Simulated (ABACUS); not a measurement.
Band-structure run, with input and output: ZnS (part 1 of 2)

The run: band-structure run of ZnS (2 atoms in the cell). Method and program: Kohn-Sham DFT of a periodic cell, AM05, GBRV ultrasoft 1.5 PBE, no spin polarisation (ABACUS 3.10.1).

The structure derives from an entry of the Crystallography Open Database. It belongs to a series of runs on one base structure; here: bands on the converged density.

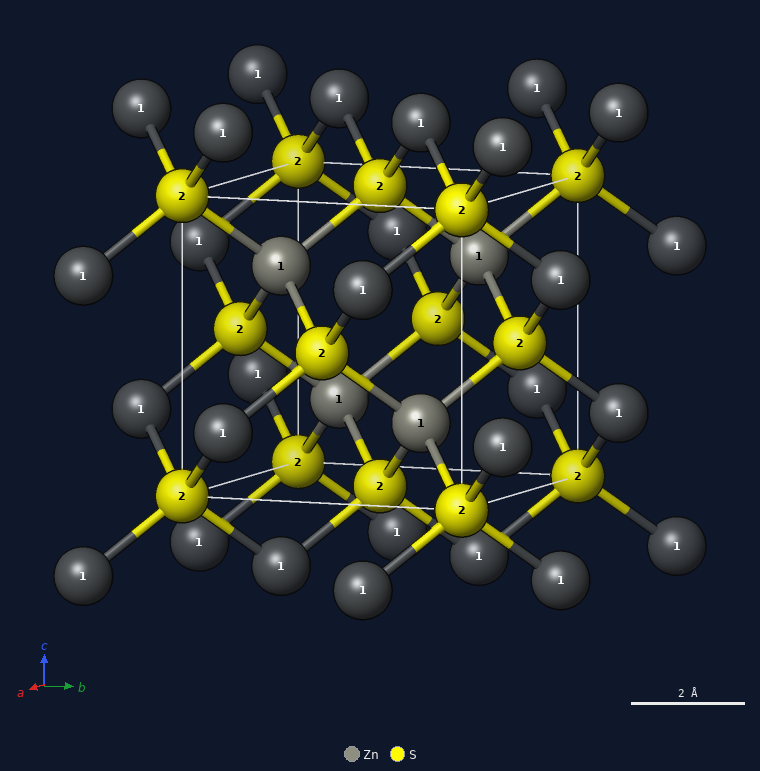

**Figure 1.** The input geometry (ball-and-stick view of the cell 4 times as large as that of the calculation, set on its symmetry axes, seen slightly off an axis; neighbours outside the cell are drawn fainter; atoms are numbered from 1 in the order of the input).

### Input
```
INPUT_PARAMETERS
suffix              ZnS
calculation         nscf
basis_type          pw
pseudo_dir          ./
symmetry            -1
dft_functional      GGA_X_AM05+GGA_C_AM05
ecutwfc             40.0
pseudo_rcut         10
nspin               1
nbands              23
ks_solver           dav
smearing_method     fd
smearing_sigma      0.00367493
scf_thr             1e-08
scf_nmax            100
mixing_type         broyden
mixing_beta         0.7
ecutrho             320.0
init_chg            file
pw_diag_thr         1e-07
out_band            1
kpar                4
```

### File STRU
```
ATOMIC_SPECIES
Zn 65.3800 zn_pbe_v1.uspp.F.UPF
S 32.0600 s_pbe_v1.4.uspp.F.UPF

LATTICE_CONSTANT
1.8897261246

LATTICE_VECTORS
0.0000000000 2.7020000000 2.7020000000
2.7020000000 0.0000000000 2.7020000000
2.7020000000 2.7020000000 0.0000000000

ATOMIC_POSITIONS
Direct

Zn
0.0
1
0.7500000000 0.7500000000 0.7500000000 1 1 1

S
0.0
1
0.0000000000 0.0000000000 0.0000000000 1 1 1
```

### File KPT
```
K_POINTS
12
Line
0.00000000 0.00000000 0.00000000 10 // G
0.50000000 0.00000000 0.50000000 10 // X
0.50000000 0.25000000 0.75000000 10 // W
0.37500000 0.37500000 0.75000000 10 // K
0.00000000 0.00000000 0.00000000 10 // G
0.50000000 0.50000000 0.50000000 10 // L
0.62500000 0.25000000 0.62500000 10 // U
0.50000000 0.25000000 0.75000000 10 // W
0.50000000 0.50000000 0.50000000 10 // L
0.37500000 0.37500000 0.75000000 1 // K
0.62500000 0.25000000 0.62500000 10 // U
0.50000000 0.00000000 0.50000000 1 // X
```

Run as:
```bash
OMP_NUM_THREADS=1 mpirun -np 4 abacus > log
```

### Output
```
ABACUS v3.10.1

               Atomic-orbital Based Ab-initio Computation at UStc

 ------------------------------------------------------------------------------------

 READING GENERAL INFORMATION
                           global_out_dir = OUT.ZnS/
                           global_in_card = INPUT
                               pseudo_dir = ./
                              orbital_dir =
                                    DSIZE = 4
                                    GSIZE = 1

 READING UNITCELL INFORMATION
                                    ntype = 2
                  lattice constant (Bohr) = 1.88973
              lattice constant (Angstrom) = 1

 READING ATOM TYPE 1
                               atom label = Zn
                      L=0, number of zeta = 1
                      L=1, number of zeta = 1
                      L=2, number of zeta = 1
             number of atom for this type = 1

 READING ATOM TYPE 2
                               atom label = S
                      L=0, number of zeta = 1
                      L=1, number of zeta = 1
                      L=2, number of zeta = 1
             number of atom for this type = 1

                        TOTAL ATOM NUMBER = 2
DIRECT COORDINATES
    atom                   x                   y                   z     mag                  vx                  vy                  vz
taud_Zn1            0.7500000000        0.7500000000        0.7500000000  0.0000        0.0000000000        0.0000000000        0.0000000000
taud_S1            0.0000000000        0.0000000000        0.0000000000  0.0000        0.0000000000        0.0000000000        0.0000000000

                          Volume (Bohr^3) = 266.246
                             Volume (A^3) = 39.4535

 Lattice vectors: (Cartesian coordinate: in unit of a_0)
                   +0              +2.702              +2.702
               +2.702                  +0              +2.702
               +2.702              +2.702                  +0
 Reciprocal vectors: (Cartesian coordinate: in unit of 2 pi/a_0)
            -0.185048           +0.185048           +0.185048
            +0.185048           -0.185048           +0.185048
            +0.185048           +0.185048           -0.185048
 The esolver type has been set to : ksdft_pw

                PAO radial cut off (Bohr) = 10

 Read in pseudopotential file is zn_pbe_v1.uspp.F.UPF
                     pseudopotential type = US
          exchange-correlation functional = PBE
                 nonlocal core correction = 0
                        valence electrons = 20
                                     lmax = 2
                           number of zeta = 5
                     number of projectors = 6
                           L of projector = 0
                           L of projector = 0
                           L of projector = 1
                           L of projector = 1
                           L of projector = 2
                           L of projector = 2
 XC functional updated to : GGA_X_AM05+GGA_C_AM05
          exchange-correlation functional = GGA_X_AM05+GGA_C_AM05
                PAO radial cut off (Bohr) = 10

 Read in pseudopotential file is s_pbe_v1.4.uspp.F.UPF
                     pseudopotential type = US
          exchange-correlation functional = PBE
                 nonlocal core correction = 1
                        valence electrons = 6
                                     lmax = 2
                           number of zeta = 2
                     number of projectors = 6
                           L of projector = 0
                           L of projector = 0
                           L of projector = 1
                           L of projector = 1
                           L of projector = 2
                           L of projector = 2
 XC functional updated to : GGA_X_AM05+GGA_C_AM05
          exchange-correlation functional = GGA_X_AM05+GGA_C_AM05
     initial pseudo atomic orbital number = 17

 SETUP THE ELECTRONS NUMBER
            electron number of element Zn = 20
      total electron number of element Zn = 20
             electron number of element S = 6
       total electron number of element S = 6
            AUTOSET number of electrons:  = 26
                           occupied bands = 13
                                   NBANDS = 23
                                   NLOCAL = 18

%%%%%%%%%%%%%%%%%%%%%%%%%%%%%%%%%%%%%%%%%%%%%%%%%%%%%%%%%%%%%%%%%%%%%%%%%%%%%%%%%%%%%%%%%%%%%%%%%%%%%%%%%%
 Warning: the number of valence electrons in pseudopotential > 12 for Zn: [Ar] 3d10 4s2
 Pseudopotentials with additional electrons can yield (more) accurate outcomes, but may be less efficient.
 If you're confident that your chosen pseudopotential is appropriate, you can safely ignore this warning.
%%%%%%%%%%%%%%%%%%%%%%%%%%%%%%%%%%%%%%%%%%%%%%%%%%%%%%%%%%%%%%%%%%%%%%%%%%%%%%%%%%%%%%%%%%%%%%%%%%%%%%%%%%

 SETUP THE PLANE WAVE BASIS
 energy cutoff for charge/potential (unit:Ry) = 160
            fft grid for charge/potential = [ 30, 30, 30 ]
                        fft grid division = [ 1, 1, 1 ]
        big fft grid for charge/potential = [ 45, 45, 45 ]
                                     nbxx = 91125
                                     nrxx = 27000

 SETUP PLANE WAVES FOR CHARGE/POTENTIAL
                    number of plane waves = 9185
                         number of sticks = 583

 PARALLEL PW FOR CHARGE/POTENTIAL
     PROC   COLUMNS(POT)             PW
        1            583           9185
 --------------- sum -------------------
        1            583           9185
                            number of |g| = 143
                                  max |g| = 14.382
                                  min |g| = 0

 energy cutoff for dense charge/potential (unit:Ry) = 320
      fft grid for dense charge/potential = [ 45, 45, 45 ]
                                     nrxx = 91125

 SETUP PLANE WAVES FOR dense CHARGE/POTENTIAL
                    number of plane waves = 25821
                         number of sticks = 1159

 PARALLEL PW FOR dense CHARGE/POTENTIAL
     PROC   COLUMNS(POT)             PW
        1           1159          25821
 --------------- sum -------------------
        1           1159          25821
                            number of |g| = 285
                                  max |g| = 28.9009
                                  min |g| = 0

----------- Double Check Mixing Parameters Begin ------------
mixing_type: broyden
mixing_beta: 0.7
mixing_gg0: 1
mixing_gg0_min: 0.1
mixing_ndim: 8
----------- Double Check Mixing Parameters End ------------

 SETUP K-POINTS
                                    nspin = 1
                                   nkstot = 102
K-POINTS DIRECT COORDINATES
 KPOINTS    DIRECT_X    DIRECT_Y    DIRECT_Z  WEIGHT
       1  0.00000000  0.00000000  0.00000000  1.0000
       2  0.05000000  0.00000000  0.05000000  1.0000
       3  0.10000000  0.00000000  0.10000000  1.0000
       4  0.15000000  0.00000000  0.15000000  1.0000
       5  0.20000000  0.00000000  0.20000000  1.0000
       6  0.25000000  0.00000000  0.25000000  1.0000
       7  0.30000000  0.00000000  0.30000000  1.0000
       8  0.35000000  0.00000000  0.35000000  1.0000
       9  0.40000000  0.00000000  0.40000000  1.0000
      10  0.45000000  0.00000000  0.45000000  1.0000
      11  0.50000000  0.00000000  0.50000000  1.0000
      12  0.50000000  0.02500000  0.52500000  1.0000
      13  0.50000000  0.05000000  0.55000000  1.0000
      14  0.50000000  0.07500000  0.57500000  1.0000
      15  0.50000000  0.10000000  0.60000000  1.0000
      16  0.50000000  0.12500000  0.62500000  1.0000
      17  0.50000000  0.15000000  0.65000000  1.0000
      18  0.50000000  0.17500000  0.67500000  1.0000
      19  0.50000000  0.20000000  0.70000000  1.0000
      20  0.50000000  0.22500000  0.72500000  1.0000
      21  0.50000000  0.25000000  0.75000000  1.0000
      22  0.48750000  0.26250000  0.75000000  1.0000
      23  0.47500000  0.27500000  0.75000000  1.0000
      24  0.46250000  0.28750000  0.75000000  1.0000
      25  0.45000000  0.30000000  0.75000000  1.0000
      26  0.43750000  0.31250000  0.75000000  1.0000
      27  0.42500000  0.32500000  0.75000000  1.0000
      28  0.41250000  0.33750000  0.75000000  1.0000
      29  0.40000000  0.35000000  0.75000000  1.0000
      30  0.38750000  0.36250000  0.75000000  1.0000
[... 72 further k points ...]

           k-point number in this process = 26
       minimum distributed K point number = 25

[... K-POINTS CARTESIAN COORDINATES: 26 rows ...]

[... K-POINTS DIRECT COORDINATES: 26 rows ...]

 SETUP PLANE WAVES FOR WAVE FUNCTIONS
     energy cutoff for wavefunc (unit:Ry) = 40
              fft grid for wave functions = [ 30, 30, 30 ]
                    number of plane waves = 1471
                         number of sticks = 169

 PARALLEL PW FOR WAVE FUNCTIONS
     PROC   COLUMNS(POT)             PW
        1            169           1471
 --------------- sum -------------------
        1            169           1471

 SETUP NONLOCAL PSEUDOPOTENTIALS IN PLANE WAVE BASIS
 Zn non-local projectors:
 projector 1 L=0
 projector 2 L=0
 projector 3 L=1
 projector 4 L=1
 projector 5 L=2
 projector 6 L=2
 S non-local projectors:
 projector 1 L=0
 projector 2 L=0
 projector 3 L=1
 projector 4 L=1
 projector 5 L=2
 projector 6 L=2
      TOTAL NUMBER OF NONLOCAL PROJECTORS = 36

 Init Non-Local PseudoPotential table :
 Init Non-Local-Pseudopotential done.

                                     npwx = 1154

 Make real space PAO into reciprocal space.
       max mesh points in Pseudopotential = 763
     dq(describe PAO in reciprocal space) = 0.01
                                    max q = 763
```
